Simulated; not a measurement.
## Single-point calculation of SnSbS

SnSbS (P4/mmm, 3 atoms in the cell), computed with DFT PBE, scalar-relativistic, plane waves, PAW, no spin polarisation.

The structure was made by a generator, so it may or may not be a known phase.

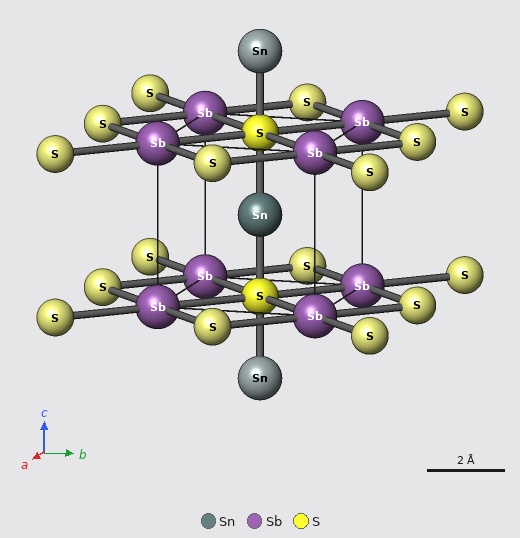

**Figure 1.** The structure (ball-and-stick view of the cell of the calculation, seen slightly off an axis; neighbours outside the cell are drawn fainter).

Input:
```yaml
crystal:
  lattice:
    - [4.29046969, 0.0, 0.0]
    - [0.0, 4.29046969, 0.0]
    - [0.0, 0.0, 4.35201508]
  atoms:
    - { symbol: Sn, position: [0.5, 0.5, 0.5] }
    - { symbol: Sb, position: [0.0, 0.0, 0.0] }
    - { symbol: S, position: [0.5, 0.5, 0.0] }
basis:
  ecutwfc: 420
kpoints:
  mp_grid: { grid: [4, 4, 4] }
hamiltonian:
  xc: pbe
scf:
  occupations: { method: gaussian, width: 0.1 }
  lower_state_search: "off"
output:
  forces: true
  stress: true
  eigenvalues: true
```

Run as:
```bash
dft run input.yaml --threads 1 --pin off --max-ram 2560MiB --backend cpu --events-out ev --progress --plain --runs-dir out
```

The program's output:
```
Engine: dft, x86_64-unknown-linux-gnu
Pseudopotentials: kind: paw
Pseudopotential: Sn, paw, valence charge 14, recommended cutoff 420 eV (normal), Sn.paw
Pseudopotential: Sb, paw, valence charge 15, recommended cutoff 420 eV (normal), Sb.paw
Pseudopotential: S, paw, valence charge 6, recommended cutoff 420 eV (normal), S.paw
Functional definition: PBE
  parameter kappa = 0.804
  parameter beta = 0.06672455060314922
  exchange = pbe_x(kappa = kappa, mu = beta*pi^2/3)
  correlation = pbe_c(beta = beta)
Crystal: 3 atoms, lattice volume = 80.112 Å³
Basis set: ecut = 420 eV, 1559 PW (Γ), exchange–correlation on 60×60×60 points (8 copies of the dense FFT grid, shifted against one another)
Bands: 22, of which v1, the nominal top of the filled ones, is band 18 counted from 1 (17 counted from 0)
Symmetry: 16 space group operations
Space group: P4/mmm (ITA 123), of the structure as read, at distance tolerance 4.3e-5 Å
k-points: 18 of 64
Non-local potential: Sn, projectors of the file, l = 0: 2, l = 1: 2, l = 2: 2, l = 3: 2
Non-local potential: Sb, projectors of the file, l = 0: 2, l = 1: 2, l = 2: 2, l = 3: 2
Non-local potential: S, projectors of the file, l = 0: 2, l = 1: 2, l = 2: 2
PAW form: soft (Blöchl's): semilocal exchange-correlation on the pseudo side does not see the compensation charge
PAW one-centre angular grid: Sn, 590 points (default); XC on 64 Gauss nodes
PAW one-centre angular grid: Sb, 590 points (default); XC on 64 Gauss nodes
PAW one-centre angular grid: S, 110 points (default); XC on 64 Gauss nodes
Initial density: superposition of atomic densities (neutral atoms: chi_scale 0, normalization atom), corrected by the library's trained network
Initial wavefunctions: pseudopotential atomic-orbital guess
Functional: x = pbe(κ = 0.804, μ = 0.2195149727645171), c = pbe(β = 0.06672455060314922)
SCF iter   1: F=—  HF=-13407.189208 eV  |F-HF|=—  |Δ(HF+E_count)|=         —  Δρ=7.00e-3  dr2=8.08e-2  ethr=1.77e-3  ⟨swp⟩=6.7  Hψ=2111  notcnv=0
preconditioner: auto → Resta (q_TF=auto, 2.377 Å⁻¹)  ε∞=4.6  [insulator: Δε(μ)=0.125 eV  Ē_g=8.513 eV  σ=0.100 eV  W_gap=0.61  n_scr=18 (ndim 8)  ℏωp=16.1 eV  f_vac=0.000  D(μ)=2.18/eV (n_scr^D=18)  ε∞_Penn≈4.6]
SCF iter   2: F=—  HF=-13407.171673 eV  |F-HF|=—  |Δ(HF+E_count)|=   1.75e-2  Δρ=1.94e-3  dr2=2.53e-3  ethr=2.31e-4  ⟨swp⟩=1.7  Hψ=577  notcnv=0  defer=1
preconditioner: auto → Kerker (q_TF=auto, 2.377 Å⁻¹)  [metal: Δε(μ)=0.090 eV  Ē_g=8.540 eV  σ=0.100 eV  W_gap=0.47  n_scr=18 (ndim 8)  ℏωp=16.1 eV  f_vac=0.000  D(μ)=3.55/eV (n_scr^D=26)]
SCF iter   3: F=—  HF=-13407.171923 eV  |F-HF|=—  |Δ(HF+E_count)|=   2.51e-4  Δρ=1.00e-3  dr2=6.01e-4  ethr=7.23e-6  ⟨swp⟩=2.4  Hψ=514  notcnv=0  defer=2
SCF iter   4: F=—  HF=-13407.172135 eV  |F-HF|=—  |Δ(HF+E_count)|=   2.12e-4  Δρ=2.23e-4  dr2=5.90e-5  ethr=1.72e-6  ⟨swp⟩=2.3  Hψ=497  notcnv=0  defer=2
SCF iter   5: F=—  HF=-13407.172310 eV  |F-HF|=—  |Δ(HF+E_count)|=   1.74e-4  Δρ=6.76e-5  dr2=7.35e-6  ethr=1.69e-7  ⟨swp⟩=2.0  Hψ=507  notcnv=0  defer=2
SCF iter   6: F=—  HF=-13407.172311 eV  |F-HF|=—  |Δ(HF+E_count)|=   1.34e-6  Δρ=1.66e-5  dr2=4.01e-7  ethr=2.10e-8  ⟨swp⟩=2.0  Hψ=503  notcnv=0  defer=2
SCF iter   7: F=-13407.172311 eV  HF=-13407.172311 eV  |F-HF|=3.90e-9  |Δ(HF+E_count)|=   5.95e-8  Δρ=5.66e-6  dr2=2.55e-8  ethr=2.86e-10  ⟨swp⟩=7.7  Hψ=1881  notcnv=0
SCF 1 converged in 7 iterations: F = -13407.172311 eV  dr2 = 2.55e-8
  greatest PAW one-centre occupation: 0.996 electrons in one spin orbital (limit 2), on the Sb atom at site 1 (counted from 0), in its partial waves of l = 2
```

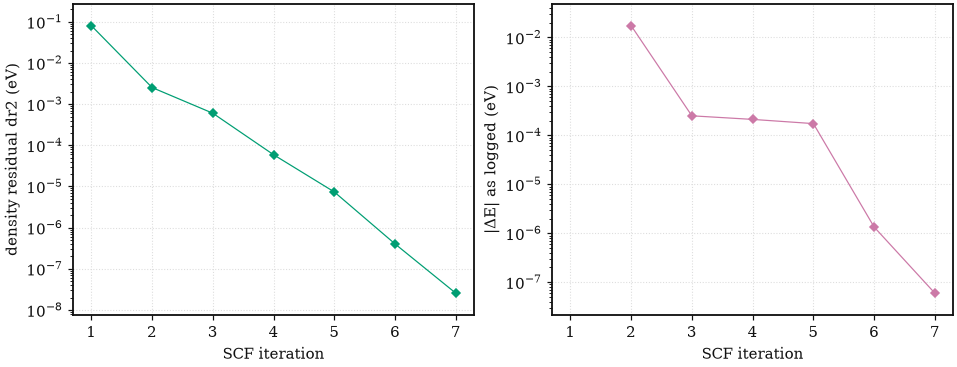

**Figure 2.** Convergence of the self-consistent field: density residual dr2 and size of the energy change against the SCF iteration. The residual falls at every step.

```
SCF converged after 7 iterations
Free energy (F): -13407.172311 eV
Harris-Foulkes:  -13407.172311 eV  (|F-HF|=3.90e-9)
Internal energy: -13407.154325 eV  (E = F + TS)
E sigma→0 (E₀):  -13407.163318 eV
Entropy (-TS):   -0.017986 eV (-5.995 meV/atom)
Fermi energy:    9.340092 eV
--- Per-component energies (eV) ---
  E_band       = -286.139578
  E_kinetic    = 506.341139
  E_local      = -2797.993080  (includes V_loc(G=0)·N_el)
  E_nonlocal   = 359.032016
  E_hartree    = 1389.459640
  E_xc         = -620.305347
  E_vxc        = -282.320235  (∫ρ·V_xc dr)
  E_paw        = -9309.509839  (= ΣΔE_a)
  E_vpaw       = -850.121777  (= ΣTr[D̂ρ^β])
  E_aug_tail   = -0.000000  (compensation charges beyond the density's cutoff)
  E_ewald      = -2934.178852
  E_smearing   = -0.017986  (= −TS)
  E_closure    = -0.000000  (closes the sum)
  Σ components = -13407.172311   (vs F -13407.172311, Δ=0.00e0)
--- Forces (eV/Å), atoms counted from 1 ---
  atom   1  Sn     0.00000000     0.00000000     0.00000000
  atom   2  Sb     0.00000000     0.00000000     0.00000000
  atom   3  S      0.00000000     0.00000000     0.00000000
  max |Σ_I F_I| component: 5.40e-29 eV/Å
--- Stress (GPa, compression-positive) ---
       -3.923813       0.000000       0.000000
        0.000000      -3.923813       0.000000
        0.000000       0.000000      61.130401
  P = ⅓ Tr σ = 17.7609 GPa (177.609 kbar)
--- Band table (eV; the first three rows and the last of 18) ---
  k-point 0: bands = ["-20.1198", "-20.1140", "-19.9896", "-19.9896", "-19.9511", "-13.5445", "-12.9426", "-12.9426", "-12.8452", "-12.8316", "-6.1857", "0.6727", "1.6841", "3.8298", "3.8298", "4.3735", "9.5217", "11.0186", "11.0186", "11.2954", "12.7472", "12.7472"]
  k-point 1: bands = ["-20.1197", "-20.1139", "-19.9900", "-19.9900", "-19.9495", "-13.4532", "-12.9484", "-12.9484", "-12.8450", "-12.8314", "-6.1963", "-0.1514", "0.8033", "4.1622", "4.1622", "7.1355", "8.9023", "10.6655", "10.6655", "11.3002", "11.3002", "11.6636"]
  k-point 2: bands = ["-20.1197", "-20.1139", "-19.9904", "-19.9904", "-19.9479", "-13.3579", "-12.9542", "-12.9542", "-12.8447", "-12.8312", "-6.2125", "-1.0956", "0.8676", "4.5832", "4.5832", "7.4708", "9.4328", "9.4328", "11.4333", "11.4333", "12.0236", "12.2823"]
  k-point 17: bands = ["-20.1181", "-20.1132", "-19.9914", "-19.9914", "-19.9448", "-13.3542", "-12.9583", "-12.9583", "-12.8378", "-12.8276", "-5.8058", "-0.4352", "0.6344", "3.2956", "3.2956", "7.2753", "7.2753", "7.3471", "11.8074", "11.8074", "12.2648", "14.2655"]
```

Results in brief:

| quantity | value |
| --- | --- |
| outcome | converged |
| space group (tolerance 0.01 Å) | P4/mmm (123) |
| electrons treated | 35 |
| free energy | −13407.1723 eV |
| Fermi energy | 9.340 eV |
| gap on the k-point mesh | none (metallic) |
| pressure | 17.76 GPa |
| largest force (length of the vector) | under 0.001 eV/Å |
| hardware | 1 thread of AMD EPYC (Zen 3), 189 GiB of memory available, shared host |
| wall time | 4.5 s |
| peak memory | 0.37 GiB |

The cell holds an odd number of electrons but the run has no spin polarisation, so it comes out as a metal.
